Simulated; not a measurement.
## Single-point calculation of C2H3FNSi (charge +1)

System: C2H3FNSi, charge +1.
Method: RKS B97M-V/def2-SVPD.

Some settings of this run were made unusual or wrong on purpose. The geometry was changed on purpose from one at this level: PBE0-D4/def2-TZVP. Figures and captions count atoms from 1; the log counts them from 0 in places.

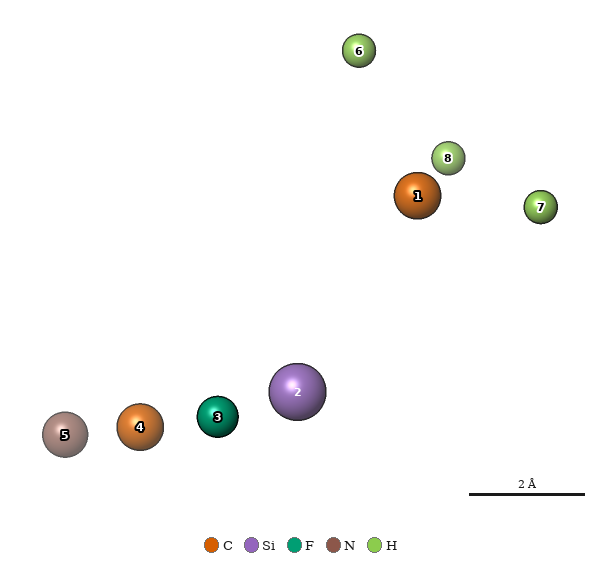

Fig. 1: The structure as given in the input (ball-and-stick view, seen at an oblique angle; atoms are numbered from 1 in the order of the input). Sticks are drawn by distance; a stretched bond gets none, so the picture shows separate pieces.

Input:
```yaml
crystal:
  periodic: [false, false, false]
  atoms:
    - {symbol: C, position_ang: [-1.083173, -1.919553, 1.590192]}
    - {symbol: Si, position_ang: [1.568890, 0.968123, 0.736824]}
    - {symbol: F, position_ang: [4.725108, -0.303354, 1.276642]}
    - {symbol: C, position_ang: [2.049100, 2.371506, -2.330298]}
    - {symbol: N, position_ang: [0.682178, 4.017595, -4.938038]}
    - {symbol: H, position_ang: [-2.146943, -3.744563, -0.296691]}
    - {symbol: H, position_ang: [-1.643138, -2.083720, 3.823203]}
    - {symbol: H, position_ang: [-3.678073, -0.995249, 0.416091]}
basis:
  gaussian: {orbitals: def2-SVPD, fitting: {mean_field: cc-pVTZ-jkfit}}
total_charge: 1
hamiltonian: {xc: {name: B97M-V}}
scf: {lower_state_search: off}
output: {forces: true}
```

Hardware: 4 threads of Intel Xeon @ 2.80GHz, 23 GiB of memory available, shared host.

Launched with:
```bash
dft run in.yaml --threads 4 --pin off --events-out ev --progress --plain --max-ram 10444MiB
```

What the program printed:
```
Functional definition: B97M-V
  name "B97M-V"
  cite "Mardirossian & Head-Gordon, J. Chem. Phys. 142, 074111 (2015) doi:10.1063/1.4907719"
  cite "Becke, J. Chem. Phys. 107, 8554 (1997) doi:10.1063/1.475007"
  cite "Vydrov & Van Voorhis, J. Chem. Phys. 133, 244103 (2010) doi:10.1063/1.3521275"
  # Of w^i u^j: cxij and so on, Table III.
  parameter cx00 = 1.000
  parameter cx01 = 1.308
  parameter cx02 = 1.901
  parameter cx10 = 0.416
  parameter cx11 = 3.070
  parameter css00 = 1.000
  parameter css02 = -1.855
  parameter css10 = -5.668
  parameter css32 = -20.497
  parameter css42 = -20.364
  parameter cos00 = 1.000
  parameter cos01 = 1.573
  parameter cos03 = -6.298
  parameter cos10 = 2.535
  parameter cos32 = -6.427
  parameter b = 6.0
  parameter c = 0.01
  gx(w, u) = cx00 + cx01*u + cx02*u^2 + (cx10 + cx11*u)*w
  gss(w, u) = css00 + css02*u^2 + css10*w + (css32*w^3 + css42*w^4)*u^2
  gos(w, u) = cos00 + cos01*u + cos03*u^3 + cos10*w + cos32*w^3*u^2
  exchange = spin_sum(e_x_unif_s*gx(b97_w, b97_u_x))
  correlation = spin_sum(e_c_pw_mod_same_spin*gss(b97_w, b97_u_same))
      + integral(e_c_pw_mod_opposite_spin*gos(b97_w_opposite, b97_u_opposite)) + vv10(b, c)
these checks for a lower state are left out or cut short: stability, starts, cluster_reference, orbital_swaps, neighbouring_geometries, increment
527 factors; integrals over basis functions are off by at most 6.2e-1 eV
mean field evaluation 1: about -14048.7986 eV, gradient 1.4e2 eV
mean field evaluation 2: about -13462.7920 eV, gradient 2.4e2 eV
mean field evaluation 4: about -13734.2052 eV, gradient 2.0e2 eV
mean field evaluation 8: about -14146.8507 eV, gradient 1.2e1 eV
mean field evaluation 16: about -14148.8603 eV, gradient 4.3e-1 eV
mean field -14148.90957887 eV, -519.9628365480 hartree, gradient 7.5e-6 eV, S^2 0.000000; 0 other end points of the search recorded, 0 dependent functions left out
the calculation of the forces begins
reference -14148.90967749 eV, -519.9628401721 hartree; 22, 22 occupied and 109, 109 virtual orbitals, 527 factors
Total energy: -14148.90967749 eV, -519.9628401721 hartree
Atom 0 at    -1.083173    -1.919553     1.590192 Å, force    -0.999748    -0.375981     1.481073 eV/Å
Atom 1 at     1.568890     0.968123     0.736824 Å, force     1.110116    -0.139250    -0.722861 eV/Å
Atom 2 at     4.725108    -0.303354     1.276642 Å, force    -1.257438     0.507396    -0.258952 eV/Å
Atom 3 at     2.049100     2.371506    -2.330298 Å, force    -0.213387    -0.130911     0.393603 eV/Å
Atom 4 at     0.682178     4.017595    -4.938038 Å, force     0.214410    -0.356599     0.606102 eV/Å
Atom 5 at    -2.146943    -3.744563    -0.296691 Å, force     0.137634     0.816721     0.738062 eV/Å
Atom 6 at    -1.643138    -2.083720     3.823203 Å, force     0.440265     0.112551    -2.438061 eV/Å
Atom 7 at    -3.678073    -0.995249     0.416091 Å, force     0.568148    -0.433926     0.201034 eV/Å
Dipole moment:    -2.343364     0.128860    -0.102426 e Å
Checks for a lower state left out: stability, starts, cluster_reference, orbital_swaps, neighbouring_geometries, increment
```

What the run reported:

| quantity | value |
| --- | --- |
| outcome | converged |
| total energy | −14148.9097 eV |
| largest force (length of the vector) | 2.480 eV/Å |
| wall time | 3.6 s (CPU time 13 s) |
| peak memory | 0.43 GiB |

Diagnosis:

The input was spoiled on purpose: apart. The run converged all the same; its numbers are those of the faulty input and shouldn't be used.
